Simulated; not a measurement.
## Magnetic state of VOF2 from several starts

Wanted: the moments of VOF2 and the energy of each order that was tried.

Program: an electronic-structure code. Level of theory: PBE with U = 3.2 eV on V d; plane-wave spin-polarised DFT, collinear, default PAW files, self-consistent single point. Results are calculated unless marked as measured.

**1. Set-up**

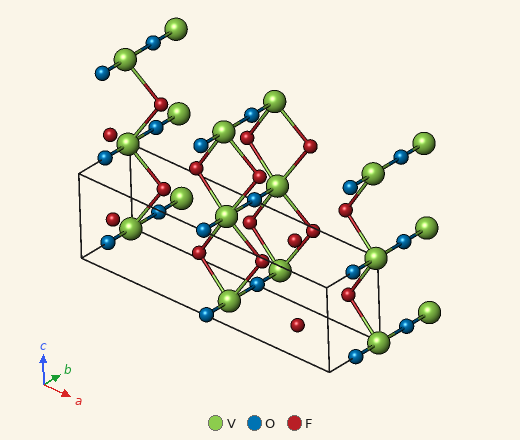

Start, viewed slightly off an axis; vanadium green, oxygen blue, fluorine red. 1×2×2 cells are drawn. This picture shows the conventional cell, with its axes. Bonds to atoms that aren't drawn are left out. Some periodic images of atoms are drawn too.

Coordinates:

```cif
data_structure
_symmetry_space_group_name_H-M 'C2'
_symmetry_Int_Tables_number 5
_cell_length_a 10.1155
_cell_length_b 3.7319
_cell_length_c 3.0851
_cell_angle_alpha 90.000
_cell_angle_beta 107.033
_cell_angle_gamma 90.000
_cell_volume 111.35
loop_
_atom_site_label
_atom_site_type_symbol
_atom_site_symmetry_multiplicity
_atom_site_Wyckoff_symbol
_atom_site_fract_x
_atom_site_fract_y
_atom_site_fract_z
_atom_site_occupancy
V1 V 2 a 0.00000 0.96886 0.00000 1
O1 O 2 a 0.00000 0.51825 0.00000 1
F1 F 4 c 0.87101 0.02273 0.37619 1
```

**2. Run 1 (ferro +)**

A self-consistent run from these starting moments shows which magnetic state they lead to.

All moments start parallel, the simplest order.

Input file input.yaml:

```yaml
crystal:
  lattice:
    - [5.057731179, -1.8659330577, 0.0]
    - [5.057731179, 1.8659330577, 0.0]
    - [-0.9037214235, 0.0, 2.9498066223]
  atoms:
    - { symbol: V, position: [0.0311365, 0.9688635, 0.0], spin: 2.0 }
    - { symbol: O, position: [0.4817535, 0.5182465, 0.0] }
    - { symbol: F, position: [0.84828075, 0.89373875, 0.37618525] }
    - { symbol: F, position: [0.10626125, 0.15171925, 0.62381475] }
magnetization:
  spin_polarized: true
kpoints:
  mp_grid: { grid: [8, 8, 10] }
hamiltonian:
  xc: pbe
  hubbard: { sites: [{ species: V, l: d, u_eff: 3.2 }] }
scf:
  occupations: { method: fermi_dirac, width: 0.1 }
checkpoint:
  write: ground.run
  compress: false
  write_wavefunctions: false
  write_every: 100000
```

Launch:

```sh
> dft run input.yaml --threads 2 --pin off --max-ram 5120MiB --backend cpu --events-out ev --progress --plain --runs-dir out
```

Numbers of over 12 decimals in the logs are rounded to 6 here.

Log:

```text
V: projections on atomic orbitals take those of the free atom [Ne] 3s2 3p6 3d3 4s2, of charge +0.00 (hamiltonian.pseudopotentials.projection_atoms); the dataset's partial waves leave at most 5.8e-7 of an orbital's norm unspanned inside its sphere
O: projections on atomic orbitals take those of the free atom [He] 2s2 2p4, of charge +0.00 (hamiltonian.pseudopotentials.projection_atoms); the dataset's partial waves leave at most 1.9e-8 of an orbital's norm unspanned inside its sphere
F: projections on atomic orbitals take those of the free atom [He] 2s2 2p5, of charge +0.00 (hamiltonian.pseudopotentials.projection_atoms); the dataset's partial waves leave at most 1.6e-8 of an orbital's norm unspanned inside its sphere
Engine: dft, aarch64-unknown-linux-gnu
Pseudopotentials: kind: paw
Pseudopotential: V, paw, valence charge 13, recommended cutoff 420 eV (normal), V.paw
Pseudopotential: O, paw, valence charge 6, recommended cutoff 420 eV (normal), O.paw
Pseudopotential: F, paw, valence charge 7, recommended cutoff 420 eV (normal), F.paw
Functional definition: PBE
  parameter kappa = 0.804
  parameter beta = 0.066725
  exchange = pbe_x(kappa = kappa, mu = beta*pi^2/3)
  correlation = pbe_c(beta = beta)
Crystal: 4 atoms, lattice volume = 55.677 Å³
Basis set: ecut = 420 eV, 1091 PW (Γ)
Bands: 22, of which v1, the nominal top of the filled ones, is band 17 counted from 1 (16 counted from 0)
Symmetry: 2 space group operations
Space group: C2 (ITA 5), of the structure as read, at distance tolerance 3.8e-5 Å
Magnetic group: BNS 5.13 (UNI 20), of the structure as read, at distance tolerance 3.8e-5 Å
k-points: 186 of 640 (time reversal used)
Non-local potential: V, projectors of the file, l = 0: 3, l = 1: 2, l = 2: 3, l = 3: 1
Non-local potential: O, projectors of the file, l = 0: 2, l = 1: 2, l = 2: 1
Non-local potential: F, projectors of the file, l = 0: 2, l = 1: 2, l = 2: 1
PAW form: soft (Blöchl's): semilocal exchange-correlation on the pseudo side does not see the compensation charge
PAW one-centre angular grid: V, 590 points (default); XC on 64 Gauss nodes
PAW one-centre angular grid: O, 110 points (default); XC on 64 Gauss nodes
PAW one-centre angular grid: F, 110 points (default); XC on 64 Gauss nodes
Initial density: superposition of atomic densities (chi_scale 0.1, normalization cell, long waves kept (reshape's long-wave potential 0.17 eV rms))
Starting moments: Σ|m| = 2 μB on 1 of 4 sites
Initial wavefunctions: pseudopotential atomic-orbital guess
Functional: x = pbe(κ = 0.804, μ = 0.219515), c = pbe(β = 0.066725)
SCF iter   1: F=—  HF=-5103.846276 eV  |F-HF|=—  |Δ(HF+E_count)|=         —  Δρ=2.37e-1 (↑2.37e-1 ↓1.63e-1)  dr2=1.09e2  dr2_m=8.78e-1  M=1.730 μB ∫|m|=3.233 μB  β_m=1.00  ethr=3.10e-3  ⟨swp⟩=5.6  Hψ=36561  notcnv=0
preconditioner: auto → none  [metal: Δε(μ)=0.001 eV  Ē_g=10.529 eV  σ=0.100 eV  W_gap=0.00  n_scr=10 (ndim 8)  ℏωp=24.9 eV  f_vac=0.176  D(μ)=4.45/eV (n_scr^D=50)  sad-step TF]
SCF iter   2: F=—  HF=-5097.026948 eV  |F-HF|=—  |Δ(HF+E_count)|=    6.82e0  Δρ=1.10e-1 (↑1.10e-1 ↓5.08e-2)  dr2=8.08e0  dr2_m=1.31e0  M=1.000 μB ∫|m|=1.608 μB  β_m=0.30  ethr=3.10e-3  ⟨swp⟩=4.0  Hψ=23762  notcnv=0
preconditioner: auto → Kerker (q_TF=auto, 2.501 Å⁻¹)  [metal: Δε(μ)=0.007 eV  Ē_g=13.494 eV  σ=0.100 eV  W_gap=0.02  n_scr=10 (ndim 8)  ℏωp=24.9 eV  f_vac=0.144  D(μ)=2.77/eV (n_scr^D=32)]
spin=Collinear: Kerker preconditioning applied to the charge; magnetization (m = ρ↑ − ρ↓) channel mixes plain (no charge-response kernel on spin).
SCF iter   3: F=—  HF=-5096.185788 eV  |F-HF|=—  |Δ(HF+E_count)|=   8.41e-1  Δρ=6.12e-2 (↑6.12e-2 ↓2.87e-2)  dr2=1.77e0  dr2_m=5.78e-1  M=1.000 μB ∫|m|=1.838 μB  β_m=0.30  ethr=3.10e-3  ⟨swp⟩=2.1  Hψ=18856  notcnv=0  defer=186
SCF iter   4: F=—  HF=-5096.224455 eV  |F-HF|=—  |Δ(HF+E_count)|=   3.87e-2  Δρ=3.09e-2 (↑3.09e-2 ↓2.41e-2)  dr2=6.96e-1  dr2_m=2.74e-1  M=1.000 μB ∫|m|=1.907 μB  β_m=1.00  ethr=3.10e-3  ⟨swp⟩=2.7  Hψ=17654  notcnv=0  defer=186
SCF iter   5: F=—  HF=-5096.293618 eV  |F-HF|=—  |Δ(HF+E_count)|=   6.92e-2  Δρ=1.17e-2 (↑8.92e-3 ↓1.17e-2)  dr2=2.75e-1  dr2_m=5.20e-3  M=1.000 μB ∫|m|=1.805 μB  β_m=0.30  ethr=2.11e-3  ⟨swp⟩=2.8  Hψ=17003  notcnv=0  defer=145
SCF iter   6: F=—  HF=-5096.335909 eV  |F-HF|=—  |Δ(HF+E_count)|=   4.23e-2  Δρ=1.02e-2 (↑6.38e-3 ↓1.02e-2)  dr2=1.41e-1  dr2_m=4.64e-3  M=1.000 μB ∫|m|=1.790 μB  β_m=0.30  ethr=8.34e-4  ⟨swp⟩=2.2  Hψ=11400  notcnv=0  defer=116
Mixer restart at iter 6: flushing history
spin-set hold released at iteration 6 (site moments contracting): the magnetisation degrees of freedom join the quasi-Newton model from the next iteration; the mixer history was flushed
SCF iter   7: F=—  HF=-5096.374825 eV  |F-HF|=—  |Δ(HF+E_count)|=   3.89e-2  Δρ=6.54e-3 (↑6.54e-3 ↓5.77e-3)  dr2=6.20e-2  dr2_m=9.56e-3  M=1.000 μB ∫|m|=1.701 μB  β_m=0.50  ethr=4.27e-4  ⟨swp⟩=2.0  Hψ=12315  notcnv=0  defer=107
SCF iter   8: F=—  HF=-5096.421259 eV  |F-HF|=—  |Δ(HF+E_count)|=   4.64e-2  Δρ=4.86e-3 (↑4.86e-3 ↓4.52e-3)  dr2=3.61e-2  dr2_m=7.52e-3  M=1.000 μB ∫|m|=1.637 μB  β_m=0.75  ethr=1.88e-4  ⟨swp⟩=1.3  Hψ=8327  notcnv=0  defer=107
SCF iter   9: F=—  HF=-5096.453770 eV  |F-HF|=—  |Δ(HF+E_count)|=   3.25e-2  Δρ=3.63e-3 (↑3.63e-3 ↓2.51e-3)  dr2=1.70e-2  dr2_m=2.98e-3  M=1.000 μB ∫|m|=1.486 μB  β_m=0.87  ethr=1.09e-4  ⟨swp⟩=2.5  Hψ=16231  notcnv=0  defer=107
SCF iter  10: F=—  HF=-5096.456274 eV  |F-HF|=—  |Δ(HF+E_count)|=   2.50e-3  Δρ=2.17e-3 (↑1.49e-3 ↓2.17e-3)  dr2=5.90e-3  dr2_m=5.10e-4  M=1.000 μB ∫|m|=1.439 μB  β_m=0.93  ethr=5.15e-5  ⟨swp⟩=2.1  Hψ=13145  notcnv=0  defer=107
SCF iter  11: F=—  HF=-5096.456400 eV  |F-HF|=—  |Δ(HF+E_count)|=   1.27e-4  Δρ=5.34e-4 (↑5.34e-4 ↓3.98e-4)  dr2=6.32e-4  dr2_m=2.41e-5  M=1.000 μB ∫|m|=1.387 μB  β_m=0.97  ethr=1.79e-5  ⟨swp⟩=2.1  Hψ=14708  notcnv=0  defer=88
SCF iter  12: F=—  HF=-5096.456335 eV  |F-HF|=—  |Δ(HF+E_count)|=   6.53e-5  Δρ=1.80e-4 (↑1.79e-4 ↓1.80e-4)  dr2=6.79e-5  dr2_m=8.02e-6  M=1.000 μB ∫|m|=1.385 μB  β_m=0.98  ethr=1.91e-6  ⟨swp⟩=2.3  Hψ=12119  notcnv=0  defer=88
SCF iter  13: F=—  HF=-5096.456329 eV  |F-HF|=—  |Δ(HF+E_count)|=   6.43e-6  Δρ=1.85e-4 (↑1.85e-4 ↓5.03e-5)  dr2=3.07e-5  dr2_m=3.37e-6  M=1.000 μB ∫|m|=1.387 μB  β_m=0.99  ethr=2.06e-7  ⟨swp⟩=2.0  Hψ=11755  notcnv=0  defer=88
SCF iter  14: F=—  HF=-5096.456328 eV  |F-HF|=—  |Δ(HF+E_count)|=   9.22e-7  Δρ=8.05e-5 (↑8.05e-5 ↓3.17e-5)  dr2=3.07e-6  dr2_m=1.34e-6  M=1.000 μB ∫|m|=1.388 μB  β_m=1.00  ethr=9.31e-8  ⟨swp⟩=1.6  Hψ=9446  notcnv=0  defer=88
SCF iter  15: F=—  HF=-5096.456329 eV  |F-HF|=—  |Δ(HF+E_count)|=   1.29e-6  Δρ=2.31e-5 (↑2.31e-5 ↓1.99e-5)  dr2=8.82e-7  dr2_m=2.00e-8  M=1.000 μB ∫|m|=1.390 μB  β_m=1.00  ethr=9.29e-9  ⟨swp⟩=2.1  Hψ=13794  notcnv=0  defer=88
SCF iter  16: F=—  HF=-5096.456329 eV  |F-HF|=—  |Δ(HF+E_count)|=   1.44e-8  Δρ=1.88e-5 (↑1.88e-5 ↓8.43e-6)  dr2=3.90e-7  dr2_m=2.68e-8  M=1.000 μB ∫|m|=1.390 μB  β_m=0.90  ethr=2.67e-9  ⟨swp⟩=2.8  Hψ=14609  notcnv=0  defer=88
SCF iter  17: F=—  HF=-5096.456329 eV  |F-HF|=—  |Δ(HF+E_count)|=   1.28e-8  Δρ=1.02e-5 (↑1.02e-5 ↓4.77e-6)  dr2=1.27e-7  dr2_m=6.95e-9  M=1.000 μB ∫|m|=1.390 μB  β_m=0.95  ethr=1.18e-9  ⟨swp⟩=1.0  Hψ=8096  notcnv=0  defer=88
SCF iter  18: F=-5096.456329 eV  HF=-5096.456329 eV  |F-HF|=1.99e-8  |Δ(HF+E_count)|=   5.70e-9  Δρ=4.05e-6 (↑4.05e-6 ↓2.00e-6)  dr2=2.26e-8  dr2_m=6.95e-10  M=1.000 μB ∫|m|=1.390 μB  ethr=3.03e-10  ⟨swp⟩=2.0  Hψ=15758  notcnv=0
SCF 1 converged in 18 iterations: F = -5096.456329 eV  dr2 = 2.26e-8
  greatest PAW one-centre occupation: 1.000 electrons in one spin orbital (limit 2), on the V atom at site 0 (counted from 0), in its partial waves of l = 0
SCF converged after 18 iterations
Magnetization: 1.0000 μB (17.0000 up, 16.0000 down)
Absolute magnetization: 1.3914 μB (∫|ρ↑−ρ↓|, with the PAW one-centre terms)
Spin contamination: 0.0277 ħ² per cell (⟨S²⟩ above its minimum at these occupations)
Per-site moments (μB) at R_I (Å): [(0.800258, 0.693677), (-0.140955, 0.693677), (-0.000472051, 0.822484), (-0.000472051, 0.822484)]
Free energy (F): -5096.456329 eV
Harris-Foulkes:  -5096.456329 eV  (|F-HF|=1.99e-8)
Internal energy: -5096.456321 eV  (E = F + TS)
E sigma→0 (E₀):  -5096.456325 eV
Entropy (-TS):   -0.000008 eV (-0.002 meV/atom)
Fermi energy:    3.558002 eV
--- Per-component energies (eV) ---
  E_band       = -445.145132
  E_kinetic    = 917.190364
  E_local      = -3607.015081  (includes V_loc(G=0)·N_el)
  E_nonlocal   = 144.681701
  E_hartree    = 1459.877302
  E_xc         = -361.428278
  E_vxc        = -460.680533  (∫ρ·V_xc dr)
  E_hubbard    = 2.482585  (on-site DFT+U / exact-exchange correction)
  E_vhub       = 0.045492  (the Hubbard potential's part of the band-sum identity)
  E_paw        = -1668.033287  (= ΣΔE_a)
  E_vpaw       = -359.124152  (= ΣTr[D̂ρ^β])
  E_aug_tail   = 0.006823  (compensation charges beyond the density's cutoff)
  E_ewald      = -1984.218449
  E_smearing   = -0.000008  (= −TS)
  E_closure    = 0.000000  (closes the sum)
  Σ components = -5096.456329   (vs F -5096.456329, Δ=0.00e0)
Occupation matrices written to <dir>
```

Run time: 32 s. Hardware: 2 threads of Arm Neoverse V2, shared host; peak memory 0.74 GiB.

Site moment by atom:

| atom | site moment (μB) |
| --- | --- |
| V1 | 0.800 |
| O2 | -0.141 |
| F3 | 0.000 |
| F4 | 0.000 |

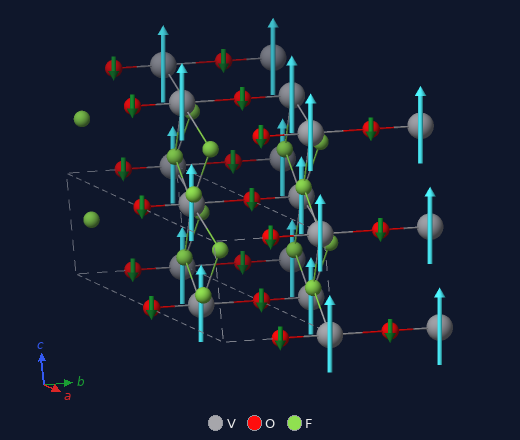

Site moment as arrows, the longest 0.800 μB. Up and down stand for the sign. Arrows give size and sign along the axis of quantisation, drawn up and down the page. Each arrow also spans its atom, so small moments look longer than they are. The two directions have two colours. Bonds to atoms that aren't drawn are left out. 1×2×2 conventional cells are drawn. Some periodic images of atoms are drawn too.

The run ends ferromagnetic, with moments up to 0.800 μB.

**3. Run 2 (antiferro q=(1/2,1/2,0) +−)**

Wavevectors q are in fractions of the reciprocal vectors of the first cell as typed.

Now an order with opposed moments, at the same cutoff and smearing.

The shells start from the occupation matrices of the lowest run so far, in the hope that the orders share one orbital state.

The cell is doubled to 8 atoms to hold this order.

Input file input.yaml:

```yaml
crystal:
  lattice:
    - [10.115462358, -3.7318661154, 0.0]
    - [10.115462358, 0.0, 0.0]
    - [-0.9037214235, 0.0, 2.9498066223]
  atoms:
    - { symbol: V, position: [0.5311365, 0.9688635, 0.0], spin: 2.0 }
    - { symbol: V, position: [0.0311365, 0.9688635, 0.0], spin: -2.0 }
    - { symbol: O, position: [0.9817535, 0.5182465, 0.0] }
    - { symbol: O, position: [0.4817535, 0.5182465, 0.0] }
    - { symbol: F, position: [0.977271, 0.89373875, 0.37618525] }
    - { symbol: F, position: [0.477271, 0.89373875, 0.37618525] }
    - { symbol: F, position: [0.977271, 0.15171925, 0.62381475] }
    - { symbol: F, position: [0.477271, 0.15171925, 0.62381475] }
magnetization:
  spin_polarized: true
kpoints:
  mp_grid: { grid: [4, 8, 10] }
hamiltonian:
  xc: pbe
  hubbard:
    occupation_matrices:
      a0_more:
        matrix:
          - [0.5985, 0.2972, 0.0, -0.1933, 0.0]
          - [0.2972, 0.4478, 0.0, -0.211, 0.0]
          - [0.0, 0.0, 0.3029, 0.0, 0.0072]
          - [-0.1933, -0.211, 0.0, 0.4921, 0.0]
          - [0.0, 0.0, 0.0072, 0.0, 0.2816]
      a0_less:
        matrix:
          - [0.166, -0.0439, 0.0, 0.0944, 0.0]
          - [-0.0439, 0.1474, 0.0, 0.0399, 0.0]
          - [0.0, 0.0, 0.2085, 0.0, 0.0035]
          - [0.0944, 0.0399, 0.0, 0.232, 0.0]
          - [0.0, 0.0, 0.0035, 0.0, 0.198]
    sites:
      - { site: 0, l: d, u_eff: 3.2, starting_ns: [{ spin: up, occupation_matrix: a0_more }, { spin: down, occupation_matrix: a0_less }] }
      - { site: 1, l: d, u_eff: 3.2, starting_ns: [{ spin: up, occupation_matrix: a0_less }, { spin: down, occupation_matrix: a0_more }] }
scf:
  occupations: { method: fermi_dirac, width: 0.1 }
  lower_state_search: "off"
checkpoint:
  write: ground.run
  compress: false
  write_wavefunctions: false
  write_every: 100000
```

Log:

```text
basis.fft_grid_basis auto: the FFT boxes are laid along the combinations [[1, -1, 0], [0, 1, 1], [0, 0, 1]] of the cell's own vectors, 3.732, 9.673 and 3.085 Å long. The dense box has 25×72×24 points. Along the cell's own vectors, as sized, it would have 75×72×24, 3.00 times as many. basis.fft_grid_basis: typed keeps the cell's own vectors: state it where this run's energies or levels are differenced outside the engine with another run's, or held beside a run that keeps those vectors.
[...]
Crystal: 8 atoms, lattice volume = 111.354 Å³
Basis set: ecut = 420 eV, 2169 PW (Γ), FFT grids on a1−a2, a2+a3, a3
Bands: 43, of which v1, the nominal top of the filled ones, is band 33 counted from 1 (32 counted from 0)
Symmetry: 2 space group operations
[...]
k-points: 106 of 320 (time reversal used)
[...]
Starting moments: Σ|m| = 4 μB on 2 of 8 sites
Starting magnetic order: antiferromagnet; a translation exchanges its spin sublattices: spin-degenerate at every k-point
[...]
the translation (0.5, 0, 0) carries every atom to within crystal.symmetry.tolerance of an atom of its element with the starting moment reversed, but both spin channels are solved: the dense FFT box has an odd point count along it
SCF iter   1: F=—  HF=-10207.079623 eV  |F-HF|=—  |Δ(HF+E_count)|=         —  Δρ=1.93e-1 (↑1.93e-1 ↓1.93e-1)  dr2=2.01e2  dr2_m=8.03e-1  M=0.000 μB ∫|m|=5.250 μB  β_m=1.00  ethr=3.10e-3  ⟨swp⟩=6.6  Hψ=36323  notcnv=0
[...]
SCF iter   2: F=—  HF=-10195.805394 eV  |F-HF|=—  |Δ(HF+E_count)|=    1.13e1  Δρ=8.24e-2 (↑8.24e-2 ↓8.24e-2)  dr2=1.70e1  dr2_m=1.80e0  M=0.000 μB ∫|m|=2.644 μB  β_m=0.30  ethr=3.10e-3  ⟨swp⟩=4.1  Hψ=26398  notcnv=0  defer=6
[...]
spin=Collinear: Resta preconditioning applied to the charge; magnetization (m = ρ↑ − ρ↓) channel mixes plain (no charge-response kernel on spin).
SCF iter   3: F=—  HF=-10193.197312 eV  |F-HF|=—  |Δ(HF+E_count)|=    2.61e0  Δρ=4.22e-2 (↑4.22e-2 ↓4.22e-2)  dr2=3.00e0  dr2_m=7.30e-1  M=0.000 μB ∫|m|=2.925 μB  β_m=0.30  ethr=3.10e-3  ⟨swp⟩=3.1  Hψ=20851  notcnv=0  defer=212
[...]
SCF iter  20: F=-10192.912796 eV  HF=-10192.912796 eV  |F-HF|=8.57e-10  |Δ(HF+E_count)|=   1.05e-7  Δρ=1.94e-6 (↑1.94e-6 ↓1.86e-6)  dr2=3.79e-9  dr2_m=2.89e-9  M=0.000 μB ∫|m|=2.780 μB  ethr=1.52e-10  ⟨swp⟩=1.0  Hψ=24168  notcnv=0
SCF 1 converged in 20 iterations: F = -10192.912796 eV  dr2 = 3.79e-9
[...]
SCF converged after 20 iterations
Magnetization: 0.0000 μB (33.0000 up, 33.0000 down)
Absolute magnetization: 2.7822 μB (∫|ρ↑−ρ↓|, with the PAW one-centre terms)
[...]
Per-site moments (μB) at R_I (Å): [(0.800234, 0.693677), (-0.800224, 0.693677), (-0.140919, 0.693677), (0.140918, 0.693677), (0.000388829, 0.822484), (-0.000391077, 0.822484), (0.000388829, 0.822484), (-0.000391077, 0.822484)]
Free energy (F): -10192.912796 eV
[...]
Internal energy: -10192.912781 eV  (E = F + TS)
E sigma→0 (E₀):  -10192.912788 eV
Entropy (-TS):   -0.000015 eV (-0.002 meV/atom)
Fermi energy:    3.557751 eV
[...]
--- Specified on-site occupations, and those of the state reported ---
  electrons in the specified blocks: 6.1496 specified, 6.1496 found
  site 0 (l=d) ↓: largest change of an orbital's occupation 0.0001; electrons 0.9519 specified, 0.9518 found; spectral distance 0.0001
  site 1 (l=d) ↑: largest change of an orbital's occupation 0.0001; electrons 0.9519 specified, 0.9518 found; spectral distance 0.0001
[...]
Occupation matrices written to <dir>
```

Wall time 1.7 min (2 threads); peak memory 1 GiB.

Site moment by atom:

| atom | site moment (μB) |
| --- | --- |
| V1 | 0.800 |
| V2 | -0.800 |
| O3 | -0.141 |
| O4 | 0.141 |
| F5 | 0.000 |
| F6 | 0.000 |
| F7 | 0.000 |
| F8 | 0.000 |

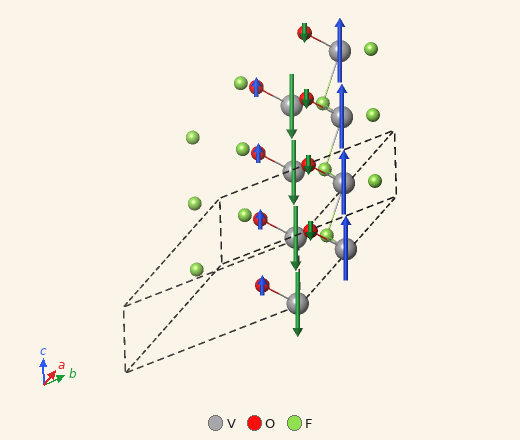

Site moment as arrows, the longest 0.800 μB. Up and down stand for the sign. Arrows give size and sign along the axis of quantisation, drawn up and down the page. Each arrow also spans its atom, so small moments look longer than they are. The two directions have two colours. Bonds to atoms that aren't drawn are left out. 1×1×3 cells are drawn. Some periodic images of atoms are drawn too.

The run ends antiferromagnetic, with moments up to 0.800 μB.

(Continued in part 2 of 2.)

[Logs and program files are shortened in this print: banners, set-up blocks, solver, clock and traceback lines can be left out without a mark of their own.]

[Logs are printed without paths, hosts, clocks, repeated set-up lines and the standing remarks that a program may print on its own settings, such as how far it seeks lower states.]

[Hosts, paths, dates, database ids (printed as entryN), source tags and the programs' standing remarks are cut or masked in the printed files.]

[Where a cell is said to come from a database of computed structures, the database is the Materials Project.]
